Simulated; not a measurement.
# GaAs (F-43m): G0W0 on DFT+U starts, part 2 of 2

Wanted: the sensitivity of G0W0 for GaAs (F-43m) to the U on Ga d.

G0W0 on a series of starts, plane waves, PAW. Known limits of the many-body steps: not at the basis limit; mesh may overstate the screening; no spin-orbit coupling; coarse k mesh.

So far. Step 2 (Start PBE): The gap on the mesh goes from 0.52 eV to 1.23 eV, a correction of +0.72 eV. Between the two edge states, bare exchange in place of the xc potential would open the gap by 5.55 eV, and correlation takes back 4.83 eV. Step 3 (Start PBE+U(Ga-d,1)): Against the run with 6×6×6 mesh, 188 empty bands, screening to 150 eV, PAW set soft_1 files on PBE, the gap moves by +0.005 eV.

## (4) Start PBE+U(Ga-d,2)

Level of this step: G0W0 on PBE+U, plane waves, PAW; PAW set soft_1.

Contents of input.yaml:

```yaml
crystal:
  lattice:
    - [0.0, 2.82685, 2.82685]
    - [2.82685, 0.0, 2.82685]
    - [2.82685, 2.82685, 0.0]
  atoms:
    - { symbol: Ga, position: [0.0, 0.0, 0.0] }
    - { symbol: As, position: [0.25, 0.25, 0.25] }
kpoints:
  mp_grid: { grid: [6, 6, 6] }
hamiltonian:
  xc: pbe
  hubbard:
    projectors: ortho-atomic
    sites: [{ species: Ga, l: d, u_eff: 2.0 }]
  pseudopotentials: { kind: paw, paw: { folder: soft_1 } }
scf:
  occupations: { method: fixed }
gw:
  n_empty_bands: 188
  ecut_chi: 150.0
  qp_bands: [v2, c2]
  qp_kpoints: band_edges
  screening: { model: contour_deformation }
```

Run with:

```bash
$ dft run input.yaml --threads 3 --pin off --max-ram 92160MiB --backend cuda --events-out ev --progress --plain --runs-dir out --devices 1 --max-vram 13GiB
```

Numbers of over 12 decimals in the logs are rounded to 6 here.

Output:

```text
GPUs: using 1 of 1 available (devices: 1).
[...]
GPU FFT provider: cuFFT
GPU libraries: cuBLAS 13.8.2, cuFFT 12.4.0, cuSOLVER 12.3.4
Crystal: 2 atoms, lattice volume = 45.179 Å³
Basis set: ecut = 420 eV, 893 PW (Γ)
Bands: 18, of which v1, the nominal top of the filled ones, is band 14 counted from 1 (13 counted from 0)
Symmetry: 24 space group operations
[...]
k-points: 16 of 216 (time reversal used)
[...]
1    16     12.2156    -7.9869    -4.5013   -12.5147  0.7393    12.2421    12.2421  root
[...]
12    13      5.2558   -15.6552     2.0425   -13.0088  0.7213     4.6185     4.6518  root
    12    14      5.2558   -15.6552     2.0425   -13.0088  0.7213     4.6185     4.6518  root
    12    15      9.3986    -6.8640    -3.7515   -10.4421  0.7679     9.2264     9.2252  root
    12    16      9.5939    -8.1552    -3.7979   -11.8866  0.7618     9.5275     9.5273  root
[key lines of the parts left out:]
SCF converged after 8 iterations
Free energy (F): -8639.818039 eV
Fermi energy:    7.927623 eV
```

It took 15 s on 1 × NVIDIA H100 80GB HBM3 (shared by 6 runs) with 3 threads of AMD EPYC 7R13 (Zen 3), shared host; peak memory 1.2 GiB.

Numbers from this step:

* bands summed: 202
* RPA ε∞ on this mesh (eigenvalues): 48.53, 48.53, 48.53
* plane waves in the screening matrix: 169
* G0W0 gap on the mesh: 1.244 eV
* k of the valence top: 0, 0, 0
* k of the conduction bottom: 0, 0, 0
* starting gap on the mesh: 0.5242 eV
* least direct G0W0 gap on the computed points: 1.244 eV

Against the run with 6×6×6 mesh, 188 empty bands, screening to 150 eV, PAW set soft_1 files on PBE+U(Ga-d,1), the gap moves by +0.005 eV.

## (5) Start PBE+U(Ga-d,4)

Edit input.yaml of step 4 so:

```diff
@@ -14,3 +14,3 @@
     projectors: ortho-atomic
-    sites: [{ species: Ga, l: d, u_eff: 2.0 }]
+    sites: [{ species: Ga, l: d, u_eff: 4.0 }]
   pseudopotentials: { kind: paw, paw: { folder: soft_1 } }
```

Output:

```text
GPUs: using 1 of 1 available (devices: 1).
[...]
GPU FFT provider: cuFFT
GPU libraries: cuBLAS 13.8.2, cuFFT 12.4.0, cuSOLVER 12.3.4
Crystal: 2 atoms, lattice volume = 45.179 Å³
Basis set: ecut = 420 eV, 893 PW (Γ)
Bands: 18, of which v1, the nominal top of the filled ones, is band 14 counted from 1 (13 counted from 0)
Symmetry: 24 space group operations
[...]
k-points: 16 of 216 (time reversal used)
[...]
4    14      6.9140   -15.9693     1.2992   -14.1239  0.7425     6.3406     6.3679  root ?
[...]
12    13      5.2552   -15.6427     2.0382   -12.9998  0.7215     4.6179     4.6505  root
    12    14      5.2552   -15.6427     2.0382   -12.9998  0.7215     4.6179     4.6505  root
    12    15      9.3975    -6.8400    -3.7536   -10.4218  0.7682     9.2269     9.2257  root
    12    16      9.5935    -8.1323    -3.7999   -11.8681  0.7622     9.5296     9.5294  root
[key lines of the parts left out:]
SCF converged after 7 iterations
Free energy (F): -8639.810461 eV
Fermi energy:    7.922762 eV
```

Run time: 30 s. Hardware: 1 × NVIDIA H100 80GB HBM3 (shared by 6 runs) with 3 threads; peak memory 1.2 GiB.

This step gave:

```
bands summed                                 : 202
RPA ε∞ on this mesh (eigenvalues)            : 47.20, 47.20, 47.20
plane waves in the screening matrix          : 169
G0W0 gap on the mesh                         : 1.253 eV
k of the valence top                         : 0, 0, 0
k of the conduction bottom                   : 0, 0, 0
starting gap on the mesh                     : 0.5314 eV
least direct G0W0 gap on the computed points : 1.253 eV
```

Against the run with 6×6×6 mesh, 188 empty bands, screening to 150 eV, PAW set soft_1 files on PBE+U(Ga-d,2), the gap moves by +0.008 eV.

## (6) The series

All with 6×6×6 mesh, 188 empty bands, screening to 150 eV, PAW set soft_1 files. Times are wall times on 1 × NVIDIA H100 80GB HBM3 (shared by 6 runs) with 3 threads of AMD EPYC 7R13 (Zen 3), shared host, good to a factor of about two.

```csv
U on Ga d (eV),starting gap (eV),G0W0 gap (eV),shift (eV),mean RPA ε∞,time
0,0.52,1.23,+0.72,50.13,25 s
1,0.52,1.24,+0.72,49.30,22 s
2,0.52,1.24,+0.72,48.53,15 s
4,0.53,1.25,+0.72,47.20,30 s
```

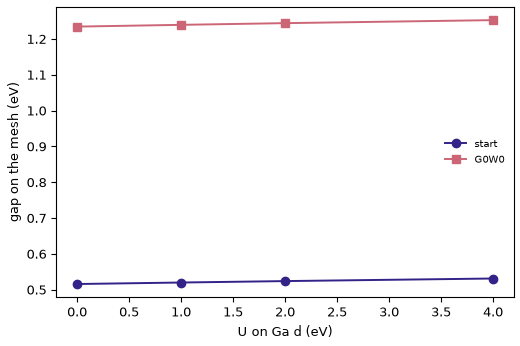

Starting and G0W0 gaps against the U on Ga d.

## (7) Outcome

| Item | Value |
| --- | --- |
| PBE | start 0.52 eV, G0W0 1.23 eV |
| PBE+U(Ga-d,1) | start 0.52 eV, G0W0 1.24 eV |
| PBE+U(Ga-d,2) | start 0.52 eV, G0W0 1.24 eV |
| PBE+U(Ga-d,4) | start 0.53 eV, G0W0 1.25 eV |
| known limits | not at the basis limit; mesh may overstate the screening; no spin-orbit coupling; coarse k mesh |

In words: From 0 to 4 eV the starting gap changes by +0.02 eV and the G0W0 gap by +0.02 eV, while the mean ε∞ goes from 50.13 to 47.20. The correction stays positive over the whole series, so no start here reproduces itself. Against experiment, by G0W0@PBE: the direct gap of 1.23 eV lies −0.28 eV from the measured 1.51 eV (exciton, 77 K, 2020); the direct gap of 1.23 eV lies −0.18 eV from the measured 1.418 ± 0.005 eV (direct, 300 K, 2008); the direct gap of 1.23 eV lies −0.19 eV from the measured 1.42 eV (direct, 300 K, 2004); the direct gap of 1.23 eV lies −0.18 eV from the measured 1.412 ± 0.01 eV (direct, 300 K, 2008). An exciton line or allowed optical edge lies below the quasiparticle gap by the binding energy; a forbidden edge can push the onset above it. The fundamental gap at the top of the series is 1.25 eV. These are gaps on a coarse mesh. The calculation has static nuclei and no excitons; a measured gap holds zero-point and thermal motion, which mostly lowers it. Bands and cutoff are finite, so the gap is not at the basis limit. The miss can reach some tenths of an eV and take either sign; the mesh is an error of its own. The 6×6×6 mesh is coarse for this cell (its supercell is 24 Å along the shortest edge). The RPA ε∞ on it, from the PBE start, is 50.13; such meshes misread the long-range screening, most where the gap is narrow. The RPA ε∞ on this mesh reaches over 25; with a narrow direct gap a coarse mesh can overstate it, and the correction is then too small. The many-body steps are scalar-relativistic: spin-orbit coupling is not in them.

[Paths, hosts, dates, memory and timing lines, banners, echoed tables and standing remarks are left out of the program output.]

[Logs are printed without paths, hosts, clocks, repeated set-up lines and the standing remarks that a program may print on its own settings, such as how far it seeks lower states.]

[Runs of the session that timed out or met a known fault of the program may be left out.]

[Cells called generated may have been cut or substituted from an entry of the Crystallography Open Database or the Materials Project.]

[Hosts, paths, dates, database ids (printed as entryN), source tags and the programs' standing remarks are cut or masked in the printed files.]
